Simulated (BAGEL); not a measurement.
**C3H2N2 (malononitrile): HF/3-21G (density fitting with cc-pvqz-jkfit)**

What is the vertical ionisation energy of C3H2N2 (malononitrile) at HF/3-21G (density fitting with cc-pvqz-jkfit)? 

The results are computed with BAGEL 1.2.2.

1 further run of the same task is left out (set aside as unsound or not needed).

**Experimental background.**

From NIST CCCBDB, for the gas: dipole moment 3.73 D.

The runs below are set against these values where they give the same quantity.

## (1) The system as given

The species is C3H2N2 (7 atoms), meant as a singlet with charge 0. As SMILES, `N#CCC#N`. Geometry: relaxed at PBE0-D4/def2-TZVP.

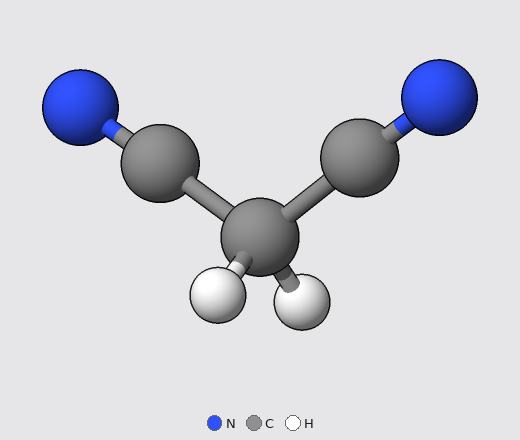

The structure, seen from a chosen angle (nitrogen blue, carbon grey, hydrogen white).

## (2) The energy at HF/3-21G (density fitting with cc-pvqz-jkfit)

File calc.json:

```json
{ "bagel" : [

{
  "title" : "molecule",
  "basis" : "3-21g",
  "df_basis" : "cc-pvqz-jkfit",
  "angstrom" : true,
  "geometry" : [
    { "atom" : "N", "xyz" : [      -0.585650,      -2.221530,       0.657900 ] },
    { "atom" : "C", "xyz" : [      -0.391150,      -1.105540,       0.475580 ] },
    { "atom" : "C", "xyz" : [      -0.162590,       0.319800,       0.272420 ] },
    { "atom" : "C", "xyz" : [       0.648110,       0.600020,      -0.906290 ] },
    { "atom" : "N", "xyz" : [       1.284310,       0.847250,      -1.828590 ] },
    { "atom" : "H", "xyz" : [       0.334090,       0.732850,       1.155760 ] },
    { "atom" : "H", "xyz" : [      -1.127130,       0.827150,       0.173200 ] }
  ]
},

{
  "title" : "hf"
},

{
  "title" : "print",
  "file" : "orbitals.molden",
  "orbitals" : true
}

]}
```

On the command line:

```
$ BAGEL_NUM_THREADS=1 BAGEL calc.json > calc.out
```

What it wrote:

```text
* using 1 threads per process

  ===============================================================
  ===============================================================

  *** Geometry ***

  { "atom" : "N", "xyz" : [     -1.106718,     -4.198083,      1.243251 ] },
  { "atom" : "C", "xyz" : [     -0.739166,     -2.089168,      0.898716 ] },
  { "atom" : "C", "xyz" : [     -0.307251,      0.604334,      0.514799 ] },
  { "atom" : "C", "xyz" : [      1.224750,      1.133873,     -1.712640 ] },
  { "atom" : "N", "xyz" : [      2.426994,      1.601070,     -3.455534 ] },
  { "atom" : "H", "xyz" : [      0.631339,      1.384886,      2.184070 ] },
  { "atom" : "H", "xyz" : [     -2.129967,      1.563087,      0.327301 ] },

  Number of auxiliary basis functions:      632

  Since a DF basis is specified, we compute 2- and 3-index integrals:
    o Being stored without compression. Storage requirement is 0.012 GB

  Number of basis functions:       49
  Number of electrons      :       34

    * METHOD: MOLECULE                             0.32

  *** RHF ***

  === Nuclear Repulsion ===
   125.4947724898

      * DIIS with orbital gradients will be used.

  === RHF iteration (3-21g) ===
      0       -222.12614031          0.03645118           0.04
      1       -222.15447514          0.03880506           0.04
      2       -222.38900633          0.00277043           0.04
      3       -222.39233419          0.00068028           0.04
      4       -222.39256676          0.00018737           0.04
      5       -222.39258560          0.00002955           0.04
      6       -222.39258591          0.00000624           0.04
      7       -222.39258593          0.00000285           0.04
      8       -222.39258593          0.00000170           0.04
      9       -222.39258593          0.00000074           0.04
     10       -222.39258593          0.00000034           0.04
     11       -222.39258593          0.00000008           0.04
     12       -222.39258593          0.00000003           0.04
     13       -222.39258593          0.00000001           0.04
     14       -222.39258593          0.00000000           0.04
    * SCF iteration converged.

    * Permanent dipole moment:
           (    0.550601,    -1.083049,    -0.922612) a.u.

    * METHOD: HF                                   0.66

    * METHOD: PRINT                                0.01

  ===============================================================
```

Run time: 1.1 s. Hardware: 1 thread of Arm Neoverse V1, shared host; peak memory 0.086 GiB.

## (3) The doublet cation

File job.json:

```json
{ "bagel": [

{
  "title": "molecule",
  "basis": "3-21g",
  "df_basis": "cc-pvqz-jkfit",
  "angstrom": true,
  "geometry": [
    { "atom": "N", "xyz": [   -0.585650,   -2.221530,    0.657900 ] },
    { "atom": "C", "xyz": [   -0.391150,   -1.105540,    0.475580 ] },
    { "atom": "C", "xyz": [   -0.162590,    0.319800,    0.272420 ] },
    { "atom": "C", "xyz": [    0.648110,    0.600020,   -0.906290 ] },
    { "atom": "N", "xyz": [    1.284310,    0.847250,   -1.828590 ] },
    { "atom": "H", "xyz": [    0.334090,    0.732850,    1.155760 ] },
    { "atom": "H", "xyz": [   -1.127130,    0.827150,    0.173200 ] }
  ]
},
{ "title": "uhf", "charge": 1, "nopen": 1 },
{ "title": "print", "file": "orbitals.molden", "orbitals": true }

]}
```

On the command line:

```
$ BAGEL_NUM_THREADS=1 BAGEL job.json > job.out
```

What it wrote:

```text
* using 1 threads per process

  ===============================================================
  ===============================================================

  *** Geometry ***

  { "atom" : "N", "xyz" : [     -1.106718,     -4.198083,      1.243251 ] },
  { "atom" : "C", "xyz" : [     -0.739166,     -2.089168,      0.898716 ] },
  { "atom" : "C", "xyz" : [     -0.307251,      0.604334,      0.514799 ] },
  { "atom" : "C", "xyz" : [      1.224750,      1.133873,     -1.712640 ] },
  { "atom" : "N", "xyz" : [      2.426994,      1.601070,     -3.455534 ] },
  { "atom" : "H", "xyz" : [      0.631339,      1.384886,      2.184070 ] },
  { "atom" : "H", "xyz" : [     -2.129967,      1.563087,      0.327301 ] },

  Number of auxiliary basis functions:      632

  Since a DF basis is specified, we compute 2- and 3-index integrals:
    o Being stored without compression. Storage requirement is 0.012 GB

  Number of basis functions:       49
  Number of electrons      :       34

    * METHOD: MOLECULE                             0.32

  *** Open-shell HF ***

  === Nuclear Repulsion ===
   125.4947724898

      * DIIS with orbital gradients will be used.

  === UHF iteration (3-21g) ===
      0       -221.67850133          0.06629666           0.07
      1       -221.74404501          0.06669372           0.07
      2       -221.75667120          0.06575506           0.07
      3       -221.93510586          0.00250104           0.07
      4       -221.93676613          0.00090650           0.07
      5       -221.93727486          0.00047247           0.07
      6       -221.93763838          0.00036007           0.07
      7       -221.93794637          0.00024836           0.07
      8       -221.93821468          0.00015620           0.07
      9       -221.93843359          0.00007129           0.07
     10       -221.93852749          0.00004336           0.07
     11       -221.93858556          0.00002617           0.07
     12       -221.93862843          0.00001920           0.07
     13       -221.93868444          0.00001324           0.07
     14       -221.93871236          0.00001099           0.07
     15       -221.93872037          0.00001087           0.07
     16       -221.93872011          0.00001073           0.07
     17       -221.93872050          0.00001037           0.07
     18       -221.93872365          0.00000920           0.07
     19       -221.93872708          0.00000621           0.07
     20       -221.93872578          0.00000327           0.07
     21       -221.93872504          0.00000284           0.07
     22       -221.93872549          0.00000311           0.07
     23       -221.93872537          0.00000300           0.07
     24       -221.93872556          0.00000231           0.07
     25       -221.93872633          0.00000169           0.07
     26       -221.93872663          0.00000177           0.07
     27       -221.93872663          0.00000178           0.07
     28       -221.93872672          0.00000165           0.07
     29       -221.93872703          0.00000144           0.07
     30       -221.93872728          0.00000110           0.07
     31       -221.93872732          0.00000085           0.07
     32       -221.93872731          0.00000085           0.07
     33       -221.93872731          0.00000086           0.07
     34       -221.93872731          0.00000089           0.07
     35       -221.93872732          0.00000086           0.07
     36       -221.93872732          0.00000086           0.07
     37       -221.93872732          0.00000087           0.07
     38       -221.93872732          0.00000073           0.07
     39       -221.93872732          0.00000038           0.07
     40       -221.93872732          0.00000019           0.07
     41       -221.93872732          0.00000012           0.07
     42       -221.93872732          0.00000010           0.07
     43       -221.93872732          0.00000010           0.07
     44       -221.93872732          0.00000010           0.07
     45       -221.93872732          0.00000010           0.07
     46       -221.93872732          0.00000010           0.07
     47       -221.93872732          0.00000011           0.07
     48       -221.93872732          0.00000010           0.07
     49       -221.93872732          0.00000007           0.07
     50       -221.93872732          0.00000004           0.07
     51       -221.93872732          0.00000002           0.07
     52       -221.93872732          0.00000002           0.07
     53       -221.93872732          0.00000002           0.07
     54       -221.93872732          0.00000002           0.07
     55       -221.93872732          0.00000002           0.07
     56       -221.93872732          0.00000003           0.07
     57       -221.93872732          0.00000002           0.07
     58       -221.93872732          0.00000001           0.07
     59       -221.93872732          0.00000001           0.07
    * SCF iteration converged.

    * S^2 (UHF) is 0.8902

    * Permanent dipole moment:
           (    0.566092,    -1.113474,    -0.948578) a.u.

    * METHOD: UHF                                  4.44

    * METHOD: PRINT                                0.01

  ===============================================================
```

Run time: 5.1 s. Hardware: 1 thread of Arm Neoverse V1, shared host; peak memory 0.085 GiB.

## (4) Summary of results

At HF/3-21G (density fitting with cc-pvqz-jkfit):

| quantity | value |
| --- | --- |
| singlet C3H2N2: total energy | -222.39259 Eh |
| singlet C3H2N2: dipole moment | 3.88 D |
| singlet C3H2N2: HOMO energy | -13.05 eV |
| singlet C3H2N2: LUMO energy | 4.38 eV |
| singlet C3H2N2: HOMO–LUMO gap | 17.43 eV |
| doublet cation: total energy | -221.93873 Eh |
| doublet cation: ⟨S²⟩ | 0.890 |
| vertical ionisation energy (to the doublet cation) | 12.350 eV |

The vertical ionisation energy comes to 12.35 eV (285 kcal/mol). −ε(HOMO) before ionisation, 13.05 eV, is 0.70 eV above this ionisation energy. At HF/3-21G: Experiment gives 3.73 D for the dipole moment (NIST CCCBDB), so the computed value is 0.15 D (4 %) too high. ⟨S²⟩ (doublet cation) is 0.89 where a pure doublet has 0.75: the reference is spin-contaminated.
